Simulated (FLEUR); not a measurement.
**A series of single points on ScSi2**

System: ScSi2 (P6/mmm, 3 atoms in the cell).
Method: Kohn-Sham DFT of a periodic cell, LDA, DFT+U, all-electron, no spin polarisation (FLEUR MaX-R8.1 (later development tree)).

The 5 runs differ only in the geometry, by an even scaling of the cell at fixed fractional positions. The structure derives from an entry of the Crystallography Open Database.

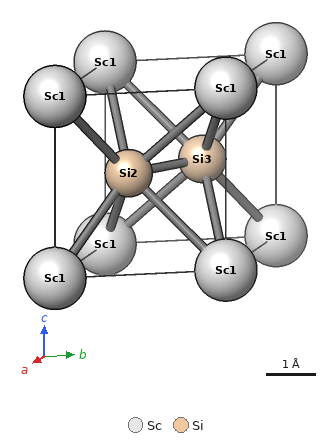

Figure 1. The structure of run 3 (ball-and-stick view of the cell of the calculation, seen slightly off an axis; atoms are numbered from 1 in the order of the input).

### Input of run 3
```
<?xml version="1.0" encoding="UTF-8" standalone="no"?>
<fleurInput fleurInputVersion="0.39">
   <comment>
      ScSi2                                                                                               
   </comment>
   <calculationSetup>
      <cutoffs Kmax="4.64" Gmax="14.4" GmaxXC="14.4" numbands="0"/>
      <scfLoop itmax="100" minDistance="0.0002" maxIterBroyd="50" imix="Anderson" alpha="0.05" precondParam="0.0" spinf="2.0" sdNocoIR="T"/>
      <coreElectrons ctail="T" frcor="F" kcrel="0" coretail_lmax="0"/>
      <xcFunctional name="vwn" relativisticCorrections="F"/>
      <magnetism jspins="1"/>
      <soc l_soc="F" theta="0.0" phi="0.0" spav="F"/>
      <expertModes spex="0" secvar="F"/>
      <geometryOptimization l_f="F" forcealpha="1.0" forcemix="BFGS" epsdisp="0.00001" epsforce="0.00001"/>
      <ldaU l_linMix="F" mixParam="0.05" spinf="1.0"/>
   </calculationSetup>
   <cell>
      <bzIntegration valenceElectrons="35.0" mode="hist" fermiSmearingEnergy="0.00183747">
         <kPointListSelection listName="default-1"/>
         <!-- k-points included here -->
         <xi:include xmlns:xi="http://www.w3.org/2001/XInclude" href="kpts.xml"> </xi:include>
      </bzIntegration>
      <!-- symmetry operations included here -->
      <xi:include xmlns:xi="http://www.w3.org/2001/XInclude" href="sym.xml"> </xi:include>
      <bulkLattice scale="1.0000000000">
         <bravaisMatrix>
            <row-1>    6.9163976160359999     0.0000000000000000     0.0000000000000000</row-1>
            <row-2>   -3.4581988080179999     5.9897760382538161     0.0000000000000000</row-2>
            <row-3>    0.0000000000000000     0.0000000000000000     7.3132401022020002</row-3>
         </bravaisMatrix>
      </bulkLattice>
   </cell>
   <atomSpecies>
      <species name="Scandium (Sc)" element="Sc" atomicNumber="21">
         <mtSphere radius="2.66" gridPoints="879" logIncrement="0.014"/>
         <atomicCutoffs lmax="11" lnonsphr="8"/>
         <electronConfig flipSpins="F">
            <coreConfig>(1s1/2) (2s1/2) (2p1/2) (2p3/2)</coreConfig>
            <valenceConfig>(3s1/2) (3p1/2) (3p3/2) (4s1/2) (3d3/2) (3d5/2)</valenceConfig>
            <stateOccupation state="(3d3/2)" spinUp="0.200000" spinDown="0.200000"/>
            <stateOccupation state="(3d5/2)" spinUp="0.300000" spinDown="0.300000"/>
         </electronConfig>
         <energyParameters s="4" p="4" d="3" f="4"/>
         <ldaU l="2" U="8" J="0.0" l_amf="F"/>
         <lo type="SCLO" l="0" n="3" eDeriv="0"/>
         <lo type="SCLO" l="1" n="3" eDeriv="0"/>
         <lo type="SCLO" l="1" n="3" eDeriv="1"/>
         <lo type="SCLO" l="3" n="4" eDeriv="2"/>
      </species>
      <species name="Silicon (Si)" element="Si" atomicNumber="14">
         <mtSphere radius="1.79" gridPoints="613" logIncrement="0.019"/>
         <atomicCutoffs lmax="8" lnonsphr="6"/>
         <electronConfig flipSpins="F">
            <coreConfig>(1s1/2)</coreConfig>
            <valenceConfig>(2s1/2) (2p1/2) (2p3/2) (3s1/2) (3p1/2) (3p3/2)</valenceConfig>
            <stateOccupation state="(3p1/2)" spinUp="0.333333" spinDown="0.333333"/>
            <stateOccupation state="(3p3/2)" spinUp="0.666667" spinDown="0.666667"/>
         </electronConfig>
         <energyParameters s="3" p="3" d="3" f="4"/>
         <lo type="SCLO" l="0" n="2" eDeriv="0"/>
         <lo type="SCLO" l="1" n="2" eDeriv="0"/>
         <lo type="SCLO" l="2" n="3" eDeriv="2"/>
         <lo type="SCLO" l="3" n="4" eDeriv="2"/>
      </species>
   </atomSpecies>
   <atomGroups>
      <atomGroup species="Scandium (Sc)">
         <relPos label="                   1">.0000000000 .0000000000 .0000000000</relPos>
         <force calculate="T" relaxXYZ="TTT"/>
      </atomGroup>
      <atomGroup species="Silicon (Si)">
         <relPos label="                   2">-1.000/3.000 1.000/3.000 1.000/2.000</relPos>
         <relPos label="                   3">1.000/3.000 -1.000/3.000 1.000/2.000</relPos>
         <force calculate="T" relaxXYZ="TTT"/>
      </atomGroup>
   </atomGroups>
   <output dos="F" band="F" slice="F">
      <checks vchk="F" cdinf="F"/>
      <bandDOS minEnergy="-.5*Htr" maxEnergy="0.5*Htr" sigma="0.015" storeEVData="T"/>
      <vacuumDOS vacdos="F" integ="F" star="F" nstars="0" locx1="0.0" locy1="0.0" locx2="0.0" locy2="0.0" nstm="0" tworkf="0.0"/>
      <unfoldingBand unfoldBand="F" supercellX="1" supercellY="1" supercellZ="1"/>
      <plotting iplot="0" polar="F">
         <plot TwoD="T" vec1="  1.0  0.0  0.0" vec2="  0.0  1.0  0.0" vec3="  0.0  0.0  1.0" zero="  0.0  0.0  0.0" file="plot"/>
      </plotting>
      <chargeDensitySlicing numkpt="0" minEigenval="0.0" maxEigenval="0.0" nnne="0" pallst="F"/>
      <specialOutput eonly="F"/>
      <moessbauerParams electricFieldGradient="T" isomerShift="T" coreHyperfine="T" valenceHyperfine="T"/>
      <magneticCircularDichroism mcd="F" energyLo="-10.0" energyUp="0.0"/>
   </output>
  <!-- We include the file relax.xml here to enable relaxations (see documentation) -->
  <xi:include xmlns:xi="http://www.w3.org/2001/XInclude" href="relax.xml"> <xi:fallback/> </xi:include>
</fleurInput>
```

Command:
```bash
inpgen -f crystal.txt -profile fastHighL; fleur_MPI
```

Run 4 has the same physical settings and fractional positions; its lattice vectors (Å) are:
```
   3.708163    0.000000    0.000000
  -1.854082    3.211364    0.000000
   0.000000    0.000000    3.920927
```

### Results, with one run withheld

```csv
run,volume per atom (Å³),"free energy per atom, from the lowest run given (meV)"
1,14.067,351.23
2,14.367,271.22
3,14.965,139.31
4,15.564,?
5,15.863,0.00
```

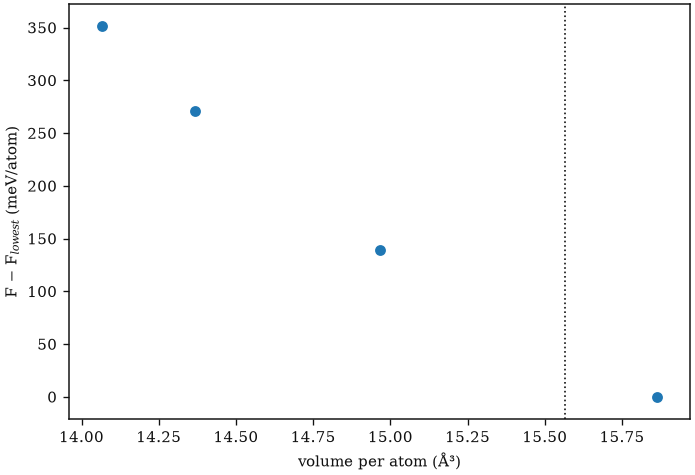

Figure 2. Free energy per atom of the runs given; the dotted line marks run 4.

Estimate the energy of run 4 from the others.

A quadratic polynomial in V^(−2/3) (the Birch–Murnaghan form), fitted to the 4 runs given, misses them by at most 0.07 meV per atom. With x = V^(−2/3) − 0.16597 Å⁻², it reads F = 174.44 + 27816 x + 6.317e+05 x² (meV per atom). At run 4 it gives 39.47 meV per atom, and the run itself gives 39.49. The fit has no minimum inside this range.

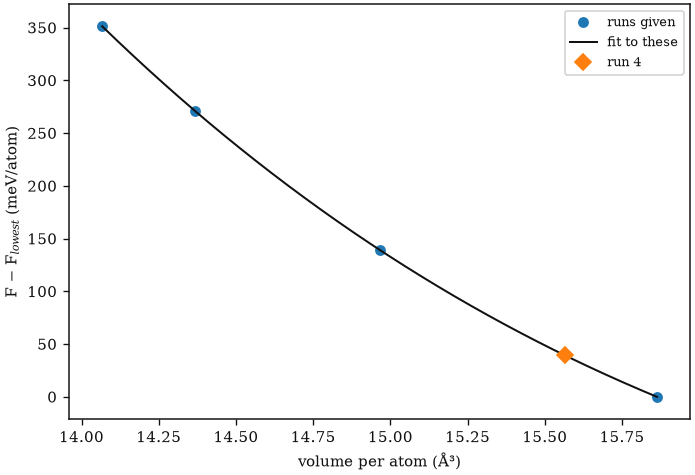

Figure 3. The fit and the withheld run.

### Output (run 4)
```
Welcome to FLEUR        (www.flapw.de)
      MaX-Release 8.1          (www.max-centre.eu)

 ========== k-point set info ==========
 Selected k-point list: default-1
 k-point list type: mesh
 8 x 8 x 7
 Number of k points: 40

 ------------Calculation Setup---------------------------
 Number of MPI-tasks      :            1
 Number of PE/node        :            1
 Number of OMP-threads    :            1
 Most efficient MPI parallelization for:
           1           2           4           5           8          10          20          40
 Additional eigenvalue parallelization possible
 Number of basis functions:          635
 Approximate size of matrices (H+S) per k-point:         0.006 GB
 --------------------------------------------------------
 no density matrix found ... skipping LDA+U
 Reset of history

 Iteration:     1   Distance:       7.95035405 me/bohr^3

 Iteration:     2   Distance:      10.24502852 me/bohr^3

 Iteration:     3   Distance:       9.10279294 me/bohr^3

 Iteration:     4   Distance:       3.92417980 me/bohr^3

 Iteration:     5   Distance:       3.66485888 me/bohr^3

 Iteration:     6   Distance:       1.66489225 me/bohr^3

 Iteration:     7   Distance:       0.96653186 me/bohr^3

 Iteration:     8   Distance:       0.12246770 me/bohr^3

 Iteration:     9   Distance:       0.12108758 me/bohr^3

 Iteration:    10   Distance:       0.03714669 me/bohr^3

 Iteration:    11   Distance:       0.01096456 me/bohr^3

 Iteration:    12   Distance:       0.00229080 me/bohr^3

 Iteration:    13   Distance:       0.00121354 me/bohr^3

 Iteration:    14   Distance:       0.00239224 me/bohr^3

 Iteration:    15   Distance:       0.00015733 me/bohr^3

 ********************************************************************
 Run finished successfully
 Stop message:
   all done
 ********************************************************************
```

Timing: 5 timed runs behind this (LDA+U equation of state; inputs of 3 atoms) needed 59 to 93 s of wall time each (median 67 s), on one thread of Arm Neoverse V1. The hosts were shared with other jobs.
